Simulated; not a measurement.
# LiBr: p-type power factor against doping

LiBr (space group Fm3̄m, No. 225), a = 5.501 Å, at 300 K. Bands from Quantum ESPRESSO (PBE, 18 × 18 × 18 k-points) were interpolated to a fine mesh. The Boltzmann equation is solved for rigid bands with a constant relaxation time τ.

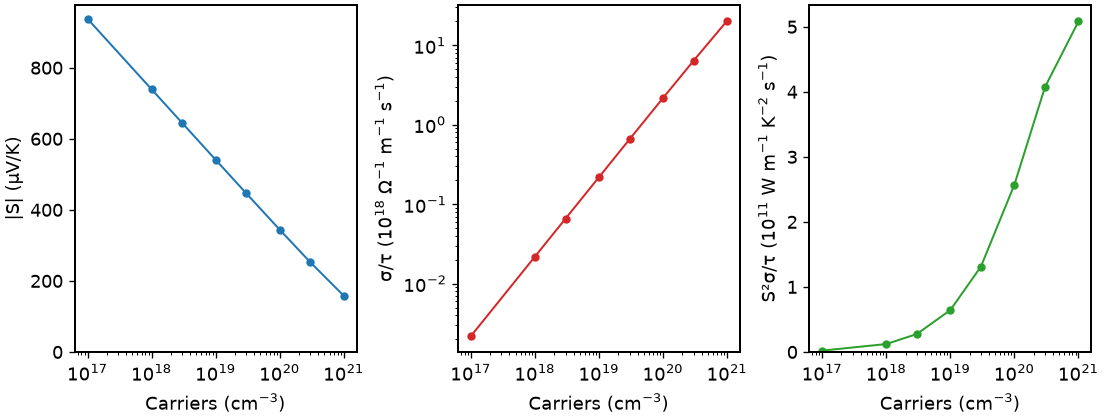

|S| falls with doping while the conductivity rises, so their combination S²σ has a best doping. Here S²σ/τ still rises at 10²¹ cm⁻³, the heaviest doping shown, where |S| is 158 µV/K. To turn this into a power factor one needs τ, which these bands don't give: with τ = 10 fs it would be 51 µW cm⁻¹ K⁻². A crystal with so wide a gap can hardly be doped like this; the curves show what its bands alone would give. The bands have no spin–orbit coupling, which in a crystal with Br shifts and splits the band edges somewhat.

Unless a measurement is named, the values are calculated.

Wall times in the study that this comes from, which may hold more runs than are used here (Quantum ESPRESSO's pw.x, PBE, LiBr, 2 atoms, cutoff 74 Ry), all on 4 MPI ranks of Intel Xeon Platinum 8259CL at 2.50GHz (Skylake/Cascade Lake), shared host:

| run | k-mesh | dense mesh | runs | wall time |
| --- | --- | --- | --- | --- |
| SCF | 8×8×8 | – | 1 | 5.4 s |
| states at fixed density | 18×18×18 | 18×18×18 | 1 | 26 s |
| bands at fixed density | – | – | 3 | 3.7 to 26 s each |

Each time is that of one step. Some steps read the files of earlier runs, which need not all be listed here.

[This study's Quantum ESPRESSO runs used version 7.5.]
